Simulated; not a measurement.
# The cluster Zr2Si2: single points with varied inputs, part 2 of 2

Gaussian basis; the settings change from run to run. Earlier steps stand in the parts before.

### 8 wPBEh/def2-TZVPD

Options: charge -1, multiplicity 2, atoms shaken by 0.03 Å.

File in.yaml:

```yaml
crystal:
  periodic: [false, false, false]
  atoms:
    - {symbol: Zr, position_ang: [-0.052122, 1.513625, -0.678714]}
    - {symbol: Zr, position_ang: [0.113712, -1.322820, -0.959099]}
    - {symbol: Si, position_ang: [1.240365, -0.045977, 0.839116]}
    - {symbol: Si, position_ang: [-1.332558, -0.096317, 0.777245]}
basis:
  gaussian: {orbitals: def2-TZVPD}
total_charge: -1
magnetization: {spin_polarized: true, initial_magnetization: 1}
hamiltonian: {xc: {name: wPBEh}}
scf: {omitted_lower_state_checks: [starts]}
output: {forces: true}
```

Run with:

```
$ dft run in.yaml --threads 2 --pin off --events-out ev --progress --plain --max-ram 4352MiB
```

Standard output (excerpt; [...] marks lines left out):

```text
Functional definition: wPBEh
  name "wPBEh"
  cite "Heyd, Scuseria & Ernzerhof, J. Chem. Phys. 118, 8207 (2003) doi:10.1063/1.1564060"
  cite "Krukau, Vydrov, Izmaylov & Scuseria, J. Chem. Phys. 125, 224106 (2006) doi:10.1063/1.2404663"
  cite "Heyd & Scuseria, J. Chem. Phys. 120, 7274 (2004) doi:10.1063/1.1668634"
  cite "Ernzerhof & Perdew, J. Chem. Phys. 109, 3313 (1998) doi:10.1063/1.476928"
  cite "Perdew, Burke & Ernzerhof, Phys. Rev. Lett. 77, 3865 (1996) doi:10.1103/PhysRevLett.77.3865"
  parent pbe
[...]
1390 factors; their error is unknown
104 factors; integrals over basis functions are off by at most 4.2e-6 eV
[...]
mean field -18307.60847988 eV, -672.7922022927 hartree, gradient 1.5e-8 eV, S^2 0.793731; 0 other end points of the search recorded, 0 dependent functions left out
[...]
reference -18307.60851265 eV, -672.7922034970 hartree; 27, 26 occupied and 139, 140 virtual orbitals, 1390 factors
Total energy: -18307.60851265 eV, -672.7922034970 hartree
Atom 0 at    -0.052122     1.513625    -0.678714 Å, force     0.105781    -0.988479    -0.169324 eV/Å
Atom 1 at     0.113712    -1.322820    -0.959099 Å, force    -0.453932     0.949253    -0.049260 eV/Å
Atom 2 at     1.240365    -0.045977     0.839116 Å, force     0.343074     0.247628     0.366683 eV/Å
Atom 3 at    -1.332558    -0.096317     0.777245 Å, force     0.005077    -0.208402    -0.148099 eV/Å
Dipole moment:     0.049228     0.085712    -0.749845 e Å
Checks for a lower state left out: starts
```

Run time: 2.2 min. Hardware: 2 threads of Arm Neoverse V1, shared host; peak memory 0.86 GiB.

Largest force 1.053 eV/Å, ⟨S²⟩ 0.794.

### 9 B3LYP/def2-SVP

Options: charge -1, multiplicity 2, coordinates scaled by 1.25, a point charge of 0.50 e beside it, D3(BJ) dispersion, the search for lower states set to full.

File in.yaml:

```yaml
crystal:
  periodic: [false, false, false]
  atoms:
    - {symbol: Zr, position_ang: [-0.056542, 1.860682, -0.797613]}
    - {symbol: Zr, position_ang: [0.101691, -1.634877, -1.190968]}
    - {symbol: Si, position_ang: [1.642048, -0.042706, 1.040057]}
    - {symbol: Si, position_ang: [-1.687184, -0.183099, 0.948524]}
basis:
  gaussian: {orbitals: def2-SVP, point_charges: [{charge: 0.50, position_ang: [5.945, 0.785, 0.910]}]}
total_charge: -1
magnetization: {spin_polarized: true, initial_magnetization: 1}
hamiltonian: {xc: {name: B3LYP}, dispersion: d3bj}
scf: {lower_state_search: full}
output: {forces: true}
```

The command is unchanged.

Standard output (excerpt; [...] marks lines left out):

```text
Functional definition: B3LYP
  name "B3LYP"
  cite "Stephens, Devlin, Chabalowski & Frisch, J. Phys. Chem. 98, 11623 (1994) doi:10.1021/j100096a001"
  cite "Becke, Phys. Rev. A 38, 3098 (1988) doi:10.1103/PhysRevA.38.3098"
  cite "Lee, Yang & Parr, Phys. Rev. B 37, 785 (1988) doi:10.1103/PhysRevB.37.785"
  cite "Vosko, Wilk & Nusair, Can. J. Phys. 58, 1200 (1980) doi:10.1139/p80-159"
[...]
992 factors; integrals over basis functions are off by at most 1.5e-4 eV
[...]
mean field -18306.72313074 eV, -672.7596663120 hartree, gradient 4.1e-6 eV, S^2 2.005256; 24 other end points of the search recorded, 0 dependent functions left out
[...]
reference -18306.72334435 eV, -672.7596741620 hartree; 27, 26 occupied and 71, 72 virtual orbitals, 992 factors
Total energy: -18307.28822363 eV, -672.7804330929 hartree
Atom 0 at    -0.056542     1.860682    -0.797613 Å, force     0.138366    -3.174292     1.783337 eV/Å
Atom 1 at     0.101691    -1.634877    -1.190968 Å, force    -0.121360     2.579965     2.269215 eV/Å
Atom 2 at     1.642048    -0.042706     1.040057 Å, force    -1.785460     0.244072    -2.118991 eV/Å
Atom 3 at    -1.687184    -0.183099     0.948524 Å, force     2.042851     0.390743    -1.927334 eV/Å
Dipole moment:    -0.510522    -0.070926    -1.073610 e Å
```

It took 2.6 min on 2 threads of Arm Neoverse V1, shared host.

Largest force 3.644 eV/Å, ⟨S²⟩ 2.005. The spin excess of 1.26 shows a contaminated determinant.

### 10 HSE06/def2-mTZVP

Set apart from the defaults: D3(BJ) dispersion.

File in.yaml:

```yaml
crystal:
  periodic: [false, false, false]
  atoms:
    - {symbol: Zr, position_ang: [-0.045234, 1.488546, -0.638091]}
    - {symbol: Zr, position_ang: [0.081353, -1.307901, -0.952774]}
    - {symbol: Si, position_ang: [1.313638, -0.034165, 0.832046]}
    - {symbol: Si, position_ang: [-1.349747, -0.146479, 0.758819]}
basis:
  gaussian: {orbitals: def2-mTZVP}
hamiltonian: {xc: {name: HSE06}, dispersion: d3bj}
scf: {omitted_lower_state_checks: [starts]}
output: {forces: true}
```

The command is unchanged.

Standard output (excerpt; [...] marks lines left out):

```text
Functional definition: HSE06
  name "HSE06"
  cite "Heyd, Scuseria & Ernzerhof, J. Chem. Phys. 118, 8207 (2003) doi:10.1063/1.1564060"
  cite "Krukau, Vydrov, Izmaylov & Scuseria, J. Chem. Phys. 125, 224106 (2006) doi:10.1063/1.2404663"
  cite "Heyd & Scuseria, J. Chem. Phys. 120, 7274 (2004) doi:10.1063/1.1668634"
  cite "Ernzerhof & Perdew, J. Chem. Phys. 109, 3313 (1998) doi:10.1063/1.476928"
  cite "Perdew, Burke & Ernzerhof, Phys. Rev. Lett. 77, 3865 (1996) doi:10.1103/PhysRevLett.77.3865"
  parent pbe
[...]
  # The whole range is PBE's own exchange, as in plane waves. The composition of these papers is wPBEh.
[...]
1140 factors; integrals over basis functions are off by at most 2.2e-4 eV
104 factors; integrals over basis functions are off by at most 3.7e-6 eV
[...]
mean field -18304.55549592 eV, -672.6800072016 hartree, gradient 5.6e-5 eV, S^2 0.000000; 0 other end points of the search recorded, 0 dependent functions left out
[...]
reference -18304.55553630 eV, -672.6800086855 hartree; 26, 26 occupied and 84, 84 virtual orbitals, 1140 factors
Total energy: -18304.79238842 eV, -672.6887128405 hartree
Atom 0 at    -0.045234     1.488546    -0.638091 Å, force     0.000343    -0.024892     0.027786 eV/Å
Atom 1 at     0.081353    -1.307901    -0.952774 Å, force    -0.001655     0.018137     0.032760 eV/Å
Atom 2 at     1.313638    -0.034165     0.832046 Å, force    -0.239899    -0.006738    -0.036924 eV/Å
Atom 3 at    -1.349747    -0.146479     0.758819 Å, force     0.241211     0.013492    -0.023622 eV/Å
Dipole moment:     0.026703     0.133573    -1.176280 e Å
Checks for a lower state left out: starts
```

It took 5.5 s on 2 threads of Arm Neoverse V1, shared host.

Largest force 0.243 eV/Å, dipole 5.69 D.

### 11 wB97X-V/def2-mTZVP

This run has finite nuclei.

Changes to in.yaml since step 10:

```diff
@@ -8,5 +8,4 @@
 basis:
-  gaussian: {orbitals: def2-mTZVP}
-hamiltonian: {xc: {name: HSE06}, dispersion: d3bj}
+  gaussian: {orbitals: def2-mTZVP, nuclear_model: gaussian}
+hamiltonian: {xc: {name: wB97X-V}}
 scf: {omitted_lower_state_checks: [starts]}
-output: {forces: true}
```

Launched as before.

Standard output (excerpt; [...] marks lines left out):

```text
Functional definition: wB97X-V
  name "wB97X-V"
  cite "Mardirossian & Head-Gordon, Phys. Chem. Chem. Phys. 16, 9904 (2014) doi:10.1039/C3CP54374A"
  cite "Becke, J. Chem. Phys. 107, 8554 (1997) doi:10.1063/1.475007"
  cite "Vydrov & Van Voorhis, J. Chem. Phys. 133, 244103 (2010) doi:10.1063/1.3521275"
[...]
      + integral(e_c_pw_opposite_spin*poly(b97_u_opposite, cos0, cos1)) + vv10(b, c)
[...]
1150 factors; their error is unknown
372 factors; integrals over basis functions are off by at most 1.1e-5 eV
[...]
mean field -18305.82903822 eV, -672.7268090181 hartree, gradient 1.0e-5 eV, S^2 0.000000; 0 other end points of the search recorded, 0 dependent functions left out
reference -18305.82903622 eV, -672.7268089444 hartree; 26, 26 occupied and 84, 84 virtual orbitals, 1150 factors
Total energy: -18305.82903622 eV, -672.7268089444 hartree
Checks for a lower state left out: starts
```

Wall time 47 s (2 threads of Arm Neoverse V1, shared host).

### 12 PBE0/def2-TZVPD

Changes to in.yaml since step 11:

```diff
@@ -8,4 +8,5 @@
 basis:
-  gaussian: {orbitals: def2-mTZVP, nuclear_model: gaussian}
-hamiltonian: {xc: {name: wB97X-V}}
+  gaussian: {orbitals: def2-TZVPD}
+hamiltonian: {xc: {name: PBE0}}
 scf: {omitted_lower_state_checks: [starts]}
+output: {forces: true}
```

Launched as before.

Standard output (excerpt; [...] marks lines left out):

```text
Functional definition: PBE0
  name "PBE0"
  cite "Adamo & Barone, J. Chem. Phys. 110, 6158 (1999) doi:10.1063/1.478522"
  cite "Perdew, Burke & Ernzerhof, Phys. Rev. Lett. 77, 3865 (1996) doi:10.1103/PhysRevLett.77.3865"
  parent pbe
[...]
1390 factors; their error is unknown
[...]
mean field -18305.35370687 eV, -672.7093409132 hartree, gradient 3.0e-5 eV, S^2 0.000000; 0 other end points of the search recorded, 0 dependent functions left out
[...]
reference -18305.35373718 eV, -672.7093420270 hartree; 26, 26 occupied and 140, 140 virtual orbitals, 1390 factors
Total energy: -18305.35373718 eV, -672.7093420270 hartree
Atom 0 at    -0.045234     1.488546    -0.638091 Å, force     0.014628    -0.460623     0.176544 eV/Å
Atom 1 at     0.081353    -1.307901    -0.952774 Å, force    -0.024809     0.409512     0.274586 eV/Å
Atom 2 at     1.313638    -0.034165     0.832046 Å, force    -0.453792     0.006233    -0.238218 eV/Å
Atom 3 at    -1.349747    -0.146479     0.758819 Å, force     0.463973     0.044879    -0.212912 eV/Å
Dipole moment:     0.025891     0.129515    -1.140543 e Å
Checks for a lower state left out: starts
```

Run time: 7.5 s. Hardware: 2 threads of Arm Neoverse V1, shared host.

Largest force 0.513 eV/Å, dipole 5.51 D.

### 13 RPBE/def2-TZVP

Options: D4 dispersion.

Changes to in.yaml since step 12:

```diff
@@ -8,4 +8,4 @@
 basis:
-  gaussian: {orbitals: def2-TZVPD}
-hamiltonian: {xc: {name: PBE0}}
+  gaussian: {orbitals: def2-TZVP}
+hamiltonian: {xc: {name: RPBE}, dispersion: d4}
 scf: {omitted_lower_state_checks: [starts]}
```

Launched as before.

Standard output (excerpt; [...] marks lines left out):

```text
Functional definition: RPBE
  name "RPBE"
  cite "Hammer, Hansen & Nørskov, Phys. Rev. B 59, 7413 (1999) doi:10.1103/PhysRevB.59.7413"
  cite "Perdew, Burke & Ernzerhof, Phys. Rev. Lett. 77, 3865 (1996) doi:10.1103/PhysRevLett.77.3865"
[...]
1146 factors; their error is unknown
[...]
mean field -18314.54282806 eV, -673.0470348881 hartree, gradient 4.6e-5 eV, S^2 0.000000; 0 other end points of the search recorded, 0 dependent functions left out
[...]
reference -18314.54286582 eV, -673.0470362757 hartree; 26, 26 occupied and 128, 128 virtual orbitals, 1146 factors
Total energy: -18315.12880113 eV, -673.0685690015 hartree
Atom 0 at    -0.045234     1.488546    -0.638091 Å, force    -0.005278     0.173604    -0.072198 eV/Å
Atom 1 at     0.081353    -1.307901    -0.952774 Å, force     0.009451    -0.152932    -0.108814 eV/Å
Atom 2 at     1.313638    -0.034165     0.832046 Å, force    -0.121935    -0.015359     0.087173 eV/Å
Atom 3 at    -1.349747    -0.146479     0.758819 Å, force     0.117762    -0.005312     0.093839 eV/Å
Dipole moment:     0.023934     0.119729    -1.054385 e Å
Checks for a lower state left out: starts
```

It took 4.3 s on 2 threads of Arm Neoverse V1, shared host.

Largest force 0.188 eV/Å, dipole 5.10 D.

### 14 All runs side by side

```tsv
level	charge	multiplicity	geometry	functions	energy (eV)	time
HF/def2-SVP	0	1	relaxed	98	-18244.794	1.2 s
PBEsol/def2-TZVP	0	1	relaxed	154	-18272.909	7 s
B3LYP5/def2-mTZVP	0	1	relaxed	110	-18308.362	3.7 s
revPBE0/def2-SVPD	0	1	scaled	116	-18299.103	8 s
r2SCAN0/def2-mTZVPP	0	1	shaken	120	-18309.241	8.5 s
wPBEh/def2-mTZVPP	0	1	relaxed	120	-18305.988	4.1 s
wPBEh/def2-TZVPD	-1	2	shaken	166	-18307.609	2.2 min
B3LYP/def2-SVP	-1	2	scaled, point charge	98	-18307.288	2.6 min
HSE06/def2-mTZVP	0	1	relaxed	110	-18304.792	5.5 s
wB97X-V/def2-mTZVP	0	1	relaxed	110	-18305.829	47 s
PBE0/def2-TZVPD	0	1	relaxed	166	-18305.354	7.5 s
RPBE/def2-TZVP	0	1	relaxed	154	-18315.129	4.3 s
```

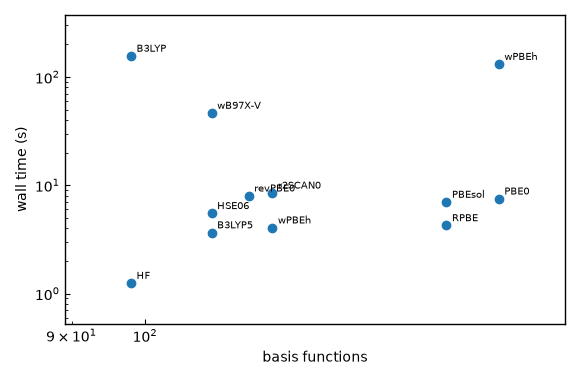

Wall time against the number of basis functions (shared host).

### 15 Results

This closing draws on all 2 parts.

| quantity | value |
| --- | --- |
| runs | 12 |
| quickest | HF/def2-SVP, 1.2 s |
| slowest | B3LYP/def2-SVP, 2.6 min |
| spread of total energies, same state and geometry | 70.3 eV |
| dipole, same state and geometry | 5.10 to 6.62 D |

**Reading.** Run time spans a factor of 125, from HF/def2-SVP to B3LYP/def2-SVP. The jobs differ in tasks and options as well as level. The totals spread over 70 eV; they can't be compared across methods or bases. At the B3LYP-D4/def2-SVP geometry and in the same state, runs without warnings or point charges leave forces up to 0.51 eV/Å (PBE0/def2-TZVPD), against 4.5 eV/Å where the atoms were moved. At that geometry and state the dipole changes by 30 % between the lowest and highest value.
